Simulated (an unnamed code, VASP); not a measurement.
# Co2CuS4 (Carrollite) in two plane-wave programs, part 2 of 2

Wanted: the spread between two codes on one cell, functional and k mesh.

VASP 6.6.1 and the unnamed code.

So far. Step 2 (VASP: single point, PBE, DFT+U): The run ends at a pressure of -0.90 GPa, with forces up to 1.6 eV/Å.

### 3. The unnamed code: single point, PBE, DFT+U

Level of this step: the unnamed code beside VASP: Kohn-Sham DFT, plane waves, PBE, DFT+U (unnamed code).

The unnamed code runs on its default PAW (the set named soft_2) files.

The same cell, functional, mesh and smearing now go to the unnamed code, which takes its cutoff from its data sets.

input.yaml reads:

```yaml
crystal:
  lattice:
    - [0.0, 4.732, 4.732]
    - [4.732, 0.0, 4.732]
    - [4.732, 4.732, 0.0]
  atoms:
    - { symbol: Co, position: [0.125, 0.125, 0.125], spin: 3.0 }
    - { symbol: Co, position: [0.625, 0.125, 0.125], spin: 3.0 }
    - { symbol: Co, position: [0.125, 0.125, 0.625], spin: 3.0 }
    - { symbol: Co, position: [0.125, 0.625, 0.125], spin: 3.0 }
    - { symbol: Cu, position: [0.75, 0.75, 0.75], spin: -1.0 }
    - { symbol: Cu, position: [0.5, 0.5, 0.5], spin: -1.0 }
    - { symbol: S, position: [0.882, 0.882, 0.882] }
    - { symbol: S, position: [0.896, 0.368, 0.368] }
    - { symbol: S, position: [0.882, 0.882, 0.354] }
    - { symbol: S, position: [0.368, 0.896, 0.368] }
    - { symbol: S, position: [0.354, 0.882, 0.882] }
    - { symbol: S, position: [0.368, 0.368, 0.368] }
    - { symbol: S, position: [0.882, 0.354, 0.882] }
    - { symbol: S, position: [0.368, 0.368, 0.896] }
hamiltonian:
  xc: pbe
  pseudopotentials: { kind: paw }
  hubbard:
    sites:
      - { species: Co, l: d, u_eff: 3.5 }
      - { species: Cu, l: d, u_eff: 6.0 }
magnetization:
  spin_polarized: true
kpoints:
  mp_grid: { grid: [4, 4, 4] }
scf:
  occupations: { method: fermi_dirac, width: 0.1 }
  n_extra_bands: 16
output:
  forces: true
  stress: true
  eigenvalues: true
```

Started as:

```
$ dft run input.yaml --threads 4 --pin off --max-ram 9216MiB --backend cpu --events-out ev --progress --plain --runs-dir out
```

Numbers of over 12 decimals in the logs are rounded to 6 here.

The program printed:

```text
Warning: the band count 93 (scf.n_extra_bands) hosts the net moment |M| = 10.0000 μB (N_el = 154) but caps the reachable moment at 2·n_bands − N_el = 32.0000 μB, below the 101 bands that the automatic rule leaves for it — a moment growing past the seed, or the majority channel's smearing tail, pins there with fewer empty majority states than that count leaves; raise or omit scf.n_extra_bands unless the cap is intended
Co: projections on atomic orbitals take those of the free atom [Ne] 3s2 3p6 3d7 4s2, of charge +0.00 (hamiltonian.pseudopotentials.projection_atoms); the dataset's partial waves leave at most 1.4e-6 of an orbital's norm unspanned inside its sphere
Cu: projections on atomic orbitals take those of the free atom [Ne] 3s2 3p6 3d10 4s1, of charge +0.00 (hamiltonian.pseudopotentials.projection_atoms); the dataset's partial waves leave at most 2.0e-6 of an orbital's norm unspanned inside its sphere
S: projections on atomic orbitals take those of the free atom [Ne] 3s2 3p4, of charge +0.00 (hamiltonian.pseudopotentials.projection_atoms); the dataset's partial waves leave at most 1.6e-7 of an orbital's norm unspanned inside its sphere
scf.n_extra_bands = 16 over 77 filled bands (N_el = 154.0): the run solves 93 bands
Engine: dft, aarch64-unknown-linux-gnu
Pseudopotentials: kind: paw
Pseudopotential: Co, paw, valence charge 17, recommended cutoff 420 eV (normal), Co.paw
Pseudopotential: Cu, paw, valence charge 19, recommended cutoff 420 eV (normal), Cu.paw
Pseudopotential: S, paw, valence charge 6, recommended cutoff 420 eV (normal), S.paw
Functional definition: PBE
  parameter kappa = 0.804
  parameter beta = 0.066725
  exchange = pbe_x(kappa = kappa, mu = beta*pi^2/3)
  correlation = pbe_c(beta = beta)
Crystal: 14 atoms, lattice volume = 211.916 Å³
Basis set: ecut = 420 eV, 4111 PW (Γ), exchange–correlation on 90×90×90 points (8 copies of the dense FFT grid, shifted against one another)
Bands: 93, of which v1, the nominal top of the filled ones, is band 77 counted from 1 (76 counted from 0)
Symmetry: 48 space group operations
Space group: Fd-3m (ITA 227), of the structure as read, at distance tolerance 6.0e-5 Å
Magnetic group: BNS 227.128 (UNI 1630), of the structure as read, at distance tolerance 6.0e-5 Å
k-points: 8 of 64
Non-local potential: Co, projectors of the file, l = 0: 3, l = 1: 2, l = 2: 3, l = 3: 1
Non-local potential: Cu, projectors of the file, l = 0: 3, l = 1: 2, l = 2: 3, l = 3: 1
Non-local potential: S, projectors of the file, l = 0: 2, l = 1: 2, l = 2: 2
PAW form: soft (Blöchl's): semilocal exchange-correlation on the pseudo side does not see the compensation charge
PAW one-centre angular grid: Co, 590 points (default); XC on 64 Gauss nodes
PAW one-centre angular grid: Cu, 590 points (default); XC on 64 Gauss nodes
PAW one-centre angular grid: S, 110 points (default); XC on 64 Gauss nodes
Initial density: superposition of atomic densities (chi_scale 0.1, normalization cell, long waves kept (reshape's long-wave potential 0.01 eV rms))
Starting moments: Σ|m| = 14 μB on 6 of 14 sites
Initial wavefunctions: pseudopotential atomic-orbital guess
Functional: x = pbe(κ = 0.804, μ = 0.219515), c = pbe(β = 0.066725)
SCF iter   1: F=—  HF=-40966.380642 eV  |F-HF|=—  |Δ(HF+E_count)|=         —  Δρ=1.99e-1 (↑1.24e-1 ↓1.99e-1)  dr2=1.62e2  dr2_m=1.82e1  M=2.236 μB ∫|m|=7.531 μB  β_m=0.30  ethr=3.10e-3  ⟨swp⟩=5.8  Hψ=5546  notcnv=0  defer=16
preconditioner: auto → Kerker (q_TF=auto, 2.587 Å⁻¹)  [metal: Δε(μ)=0.021 eV  Ē_g=8.488 eV  σ=0.100 eV  W_gap=0.05  n_scr=58 (ndim 8)  ℏωp=26.3 eV  f_vac=0.000  D(μ)=9.40/eV (n_scr^D=64)]
spin=Collinear: Kerker preconditioning applied to the charge; magnetization (m = ρ↑ − ρ↓) channel mixes plain (no charge-response kernel on spin).
SCF iter   2: F=—  HF=-40968.630943 eV  |F-HF|=—  |Δ(HF+E_count)|=    2.25e0  Δρ=1.21e-1 (↑1.21e-1 ↓9.55e-2)  dr2=4.74e1  dr2_m=4.79e0  M=9.738 μB ∫|m|=10.381 μB  β_m=0.30  ethr=3.10e-3  ⟨swp⟩=4.0  Hψ=4266  notcnv=0  defer=40
SCF iter   3: F=—  HF=-40962.287937 eV  |F-HF|=—  |Δ(HF+E_count)|=    6.34e0  Δρ=6.93e-2 (↑5.80e-2 ↓6.93e-2)  dr2=6.26e0  dr2_m=6.85e0  M=4.629 μB ∫|m|=7.289 μB  β_m=0.30  ethr=3.10e-3  ⟨swp⟩=3.0  Hψ=3335  notcnv=0  defer=38
SCF iter   4: F=—  HF=-40962.944346 eV  |F-HF|=—  |Δ(HF+E_count)|=   6.56e-1  Δρ=6.21e-2 (↑4.71e-2 ↓6.21e-2)  dr2=4.46e0  dr2_m=5.32e0  M=3.599 μB ∫|m|=6.967 μB  β_m=0.30  ethr=3.10e-3  ⟨swp⟩=2.0  Hψ=2486  notcnv=0  defer=41
SCF iter   5: F=—  HF=-40965.758449 eV  |F-HF|=—  |Δ(HF+E_count)|=    2.81e0  Δρ=6.50e-2 (↑5.54e-2 ↓6.50e-2)  dr2=2.63e1  dr2_m=6.00e-1  M=6.534 μB ∫|m|=8.777 μB  β_m=0.30  ethr=2.90e-3  ⟨swp⟩=3.2  Hψ=3057  notcnv=0  defer=41
SCF iter   6: F=—  HF=-40963.479634 eV  |F-HF|=—  |Δ(HF+E_count)|=    2.28e0  Δρ=4.02e-2 (↑3.43e-2 ↓4.02e-2)  dr2=2.11e-1  dr2_m=2.67e0  M=3.511 μB ∫|m|=7.075 μB  β_m=0.30  ethr=2.90e-3  ⟨swp⟩=2.9  Hψ=2710  notcnv=0  defer=42
SCF iter   7: F=—  HF=-40963.980674 eV  |F-HF|=—  |Δ(HF+E_count)|=   5.01e-1  Δρ=3.96e-2 (↑3.96e-2 ↓2.86e-2)  dr2=4.37e-1  dr2_m=2.20e0  M=3.030 μB ∫|m|=6.771 μB  β_m=0.30  ethr=1.37e-4  ⟨swp⟩=2.0  Hψ=3078  notcnv=0  defer=54
[...]
SCF iter  10: F=—  HF=-40966.283447 eV  |F-HF|=—  |Δ(HF+E_count)|=    1.16e0  Δρ=9.54e-3 (↑8.37e-3 ↓9.54e-3)  dr2=1.07e-1  dr2_m=1.25e-1  M=-0.104 μB ∫|m|=2.793 μB  β_m=0.42  ethr=1.70e-4  ⟨swp⟩=3.1  Hψ=15100  notcnv=0  defer=208
SCF iter  11: F=—  HF=-40966.341114 eV  |F-HF|=—  |Δ(HF+E_count)|=   5.77e-2  Δρ=4.35e-3 (↑4.35e-3 ↓2.76e-3)  dr2=4.78e-2  dr2_m=1.06e-2  M=-0.242 μB ∫|m|=2.044 μB  β_m=0.52  ethr=6.96e-5  ⟨swp⟩=2.0  Hψ=11162  notcnv=0  defer=208
SCF iter  12: F=—  HF=-40966.377590 eV  |F-HF|=—  |Δ(HF+E_count)|=   3.65e-2  Δρ=4.38e-3 (↑3.43e-3 ↓4.38e-3)  dr2=7.80e-2  dr2_m=4.83e-3  M=-0.194 μB ∫|m|=1.545 μB  β_m=0.42  ethr=3.10e-5  ⟨swp⟩=2.1  Hψ=11882  notcnv=0  defer=193
SCF iter  13: F=—  HF=-40966.382838 eV  |F-HF|=—  |Δ(HF+E_count)|=   5.25e-3  Δρ=1.85e-3 (↑1.20e-3 ↓1.85e-3)  dr2=3.83e-3  dr2_m=3.22e-3  M=-0.167 μB ∫|m|=1.234 μB  β_m=0.66  ethr=3.10e-5  ⟨swp⟩=2.0  Hψ=10420  notcnv=0  defer=193
SCF iter  14: F=—  HF=-40966.391955 eV  |F-HF|=—  |Δ(HF+E_count)|=   9.12e-3  Δρ=1.58e-3 (↑1.58e-3 ↓1.25e-3)  dr2=3.44e-3  dr2_m=2.77e-3  M=-0.126 μB ∫|m|=1.024 μB  β_m=0.83  ethr=2.49e-6  ⟨swp⟩=2.0  Hψ=12315  notcnv=0  defer=189
SCF iter  15: F=—  HF=-40966.407670 eV  |F-HF|=—  |Δ(HF+E_count)|=   1.57e-2  Δρ=3.39e-3 (↑2.44e-3 ↓3.39e-3)  dr2=5.18e-2  dr2_m=9.71e-4  M=-0.069 μB ∫|m|=0.591 μB  β_m=0.24  ethr=2.24e-6  ⟨swp⟩=2.0  Hψ=12413  notcnv=0  defer=189  recentre
SCF iter  16: F=—  HF=-40966.400217 eV  |F-HF|=—  |Δ(HF+E_count)|=   7.45e-3  Δρ=9.84e-4 (↑9.84e-4 ↓7.22e-4)  dr2=7.58e-4  dr2_m=1.26e-3  M=-0.089 μB ∫|m|=0.724 μB  β_m=0.61  ethr=2.24e-6  ⟨swp⟩=2.0  Hψ=12578  notcnv=0  defer=189
SCF iter  17: F=—  HF=-40966.408562 eV  |F-HF|=—  |Δ(HF+E_count)|=   8.34e-3  Δρ=7.30e-4 (↑7.30e-4 ↓5.79e-4)  dr2=3.14e-3  dr2_m=5.56e-5  M=-0.014 μB ∫|m|=0.125 μB  β_m=0.59  ethr=4.92e-7  ⟨swp⟩=3.0  Hψ=14307  notcnv=0  defer=189
SCF iter  18: F=—  HF=-40966.408755 eV  |F-HF|=—  |Δ(HF+E_count)|=   1.93e-4  Δρ=4.00e-4 (↑4.00e-4 ↓3.55e-4)  dr2=1.13e-3  dr2_m=1.63e-5  M=0.002 μB ∫|m|=0.025 μB  β_m=0.56  ethr=4.92e-7  ⟨swp⟩=2.0  Hψ=12180  notcnv=0  defer=189
an SCF from ferrimagnetic starting moments (3.00, 3.00, 3.00, 3.00, -1.00, -1.00, 0.00, 0.00, 0.00, 0.00, 0.00, 0.00, 0.00, 0.00 Bohr magnetons, atom by atom) was given up at its iteration 18, 0.03 meV above the state that the run had reached, since its moments had collapsed: that state stands
WARN: the starting moments were not kept: the SCF closed with an absolute magnetisation of 9.2e-6 μB, where they sum to 14 μB in size (6 sites). That is at most 0.1 of that sum. Measured as dr2_m measures the in/out step, that magnetisation stands 1.1e-11 eV from none, at or under the dr2_threshold of 1.0e-7 eV: it is no larger than a step whose dr2_m would equal this threshold. The system may hold no moment; this SC [...]
SCF converged after 27 iterations
Magnetization: 0.0000 μB (77.0000 up, 77.0000 down)
Absolute magnetization: 0.0000 μB (∫|ρ↑−ρ↓|, with the PAW one-centre terms)
Spin contamination: 0.0000 ħ² per cell (⟨S²⟩ above its minimum at these occupations)
Per-site moments (μB) at R_I (Å): [(-4.0792200195571884e-7, 0.949435), (-4.079220019334841e-7, 0.949435), (-4.079220022119477e-7, 0.949435), (-4.0792200108154425e-7, 0.949435), (1.304573564077877e-7, 0.892551), (1.3045735666294858e-7, 0.892551), (2.7178706501464803e-7, 0.892551), (2.7178706522266243e-7, 0.892551), (2.717870647060622e-7, 0.892551), (2.717870649426592e-7, 0.892551), (2.7178706505262644e-7, 0.892551), (2.717870648426737e-7, 0.892551), (2.7178706506782687e-7, 0.892551), (2.7178706516348156e-7, 0.892551)]
Free energy (F): -40966.408784 eV
Harris-Foulkes:  -40966.408784 eV  (|F-HF|=3.49e-9)
Internal energy: -40966.226901 eV  (E = F + TS)
E sigma→0 (E₀):  -40966.317843 eV
Entropy (-TS):   -0.181883 eV (-12.992 meV/atom)
Fermi energy:    10.021186 eV
--- Per-component energies (eV) ---
  E_band       = -2362.351610
  E_kinetic    = 3273.037554
  E_local      = -27517.958545  (includes V_loc(G=0)·N_el)
  E_nonlocal   = 2841.990186
  E_hartree    = 11898.132078
  E_xc         = -1591.266268
  E_vxc        = -1751.132605  (∫ρ·V_xc dr)
  E_hubbard    = 9.670257  (on-site DFT+U / exact-exchange correction)
  E_vhub       = -93.648060  (the Hubbard potential's part of the band-sum identity)
  E_paw        = -14197.109403  (= ΣΔE_a)
  E_vpaw       = -2910.901829  (= ΣTr[D̂ρ^β])
  E_aug_tail   = 0.000860  (compensation charges beyond the density's cutoff)
  E_ewald      = -15682.723622
  E_smearing   = -0.181883  (= −TS)
  E_closure    = 0.000000  (closes the sum)
  Σ components = -40966.408784   (vs F -40966.408784, Δ=0.00e0)
--- Forces (eV/Å), atoms counted from 1 ---
  atom   1  Co     0.00000000    -0.00000000     0.00000000
  atom   2  Co     0.00000000     0.00000000    -0.00000000
  atom   3  Co     0.00000000     0.00000000     0.00000000
  atom   4  Co     0.00000000     0.00000000     0.00000000
  atom   5  Cu    -0.00000000    -0.00000000     0.00000000
  atom   6  Cu    -0.00000000    -0.00000000     0.00000000
  atom   7  S      1.07987528     1.07987528     1.07987528
  atom   8  S     -1.07987528     1.07987528     1.07987528
  atom   9  S     -1.07987528    -1.07987528     1.07987528
  atom  10  S      1.07987528    -1.07987528     1.07987528
  atom  11  S      1.07987528    -1.07987528    -1.07987528
  atom  12  S     -1.07987528    -1.07987528    -1.07987528
  atom  13  S     -1.07987528     1.07987528    -1.07987528
  atom  14  S      1.07987528     1.07987528    -1.07987528
  max |Σ_I F_I| component: 1.11e-15 eV/Å
--- Stress (GPa, compression-positive) ---
        0.845816       0.000000       0.000000
        0.000000       0.845816      -0.000000
       -0.000000       0.000000       0.845816
  P = ⅓ Tr σ = 0.8458 GPa (8.458 kbar)
--- Band table (eV; the first three rows and the last of 16) ---
  k-point 0 ↑: bands = [... 73 lower, 8.5639, 8.5639, 10.6034, 10.6034, 10.6034, 12.4042, 12.4042, 12.4042, ... 12 higher]
  k-point 1 ↑: bands = [... 73 lower, 8.7997, 8.7997, 9.8238, 10.4253, 10.4253, 11.9683, 11.9795, 11.9795, ... 12 higher]
  k-point 2 ↑: bands = [... 73 lower, 9.1720, 9.4181, 9.4181, 9.8987, 9.8987, 11.5194, 11.7021, 11.7021, ... 12 higher]
  k-point 7 ↓: bands = [... 73 lower, 8.9175, 9.4452, 9.4452, 9.7320, 9.7320, 11.2276, 11.2276, 11.5904, ... 12 higher]
Occupation matrices written to <dir>
```

Elapsed: 2 min, on 4 threads of Arm Neoverse V1, shared host; peak memory 1.6 GiB.

The run ends at a pressure of 0.85 GPa, with forces up to 1.9 eV/Å.

### 4. Comparison

Known differences besides the PAW data sets themselves: U acts on the PAW sphere in VASP and on atomic orbitals in the unnamed code, so only states and trends compare; the data sets hold 154 valence electrons in the unnamed code (default PAW (the set named soft_2) files) and 106 in VASP; the cutoff is 420 eV in the unnamed code and 360 eV in VASP (PREC = Normal). Total energies have different zeros and are not compared.

Compared:

```
      quantity  unnamed  VASP  difference
pressure (GPa)    0.85  -0.90       +1.74
```

Forces on 10 of the 14 atoms, picked by the larger force of the two programs (eV/Å; atoms numbered as in POSCAR):

```
atom         unnamed x, y, z            VASP x, y, z
 Cu5     0.000, 0.000, 0.000     0.000, 0.000, 0.000
 Cu6     0.000, 0.000, 0.000     0.000, 0.000, 0.000
  S7     1.080, 1.080, 1.080     0.940, 0.940, 0.940
  S8    -1.080, 1.080, 1.080    -0.940, 0.940, 0.940
  S9   -1.080, -1.080, 1.080   -0.940, -0.940, 0.940
 S10    1.080, -1.080, 1.080    0.940, -0.940, 0.940
 S11   1.080, -1.080, -1.080   0.940, -0.940, -0.940
 S12  -1.080, -1.080, -1.080  -0.940, -0.940, -0.940
 S13   -1.080, 1.080, -1.080   -0.940, 0.940, -0.940
 S14    1.080, 1.080, -1.080    0.940, 0.940, -0.940
```

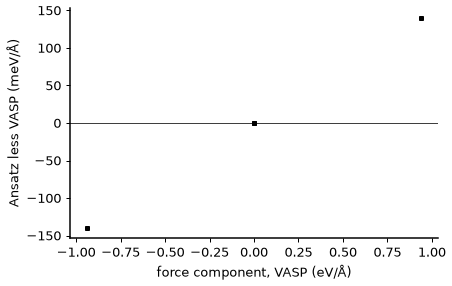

Difference of the force components against their size.

The forces differ by 106 meV/Å r.m.s., which is 14.9 % of the r.m.s. force of 0.71 eV/Å (both taken over all components). The unnamed code's pressure holds a Pulay correction of 0.06 GPa; VASP's holds none.

### 5. Results

| Item | Value |
| --- | --- |
| r.m.s. force difference (single point, PBE, DFT+U) | 15 % of the r.m.s. force |

What this shows: The r.m.s. force difference is 15 % of the r.m.s. force (single point, PBE, DFT+U), beyond the 3 % picked in this series as the mark of a large difference. How closely two codes agree says nothing of how well the functional describes the real material.

[Lines on the potential files, build, host, timing and source positions are cut from VASP's logs without a mark.]

[Logs are printed without paths, hosts, clocks, repeated set-up lines and the standing remarks that a program may print on its own settings, such as how far it seeks lower states.]

[Hosts, paths, dates, database ids (printed as entryN), source tags and the programs' standing remarks are cut or masked in the printed files.]
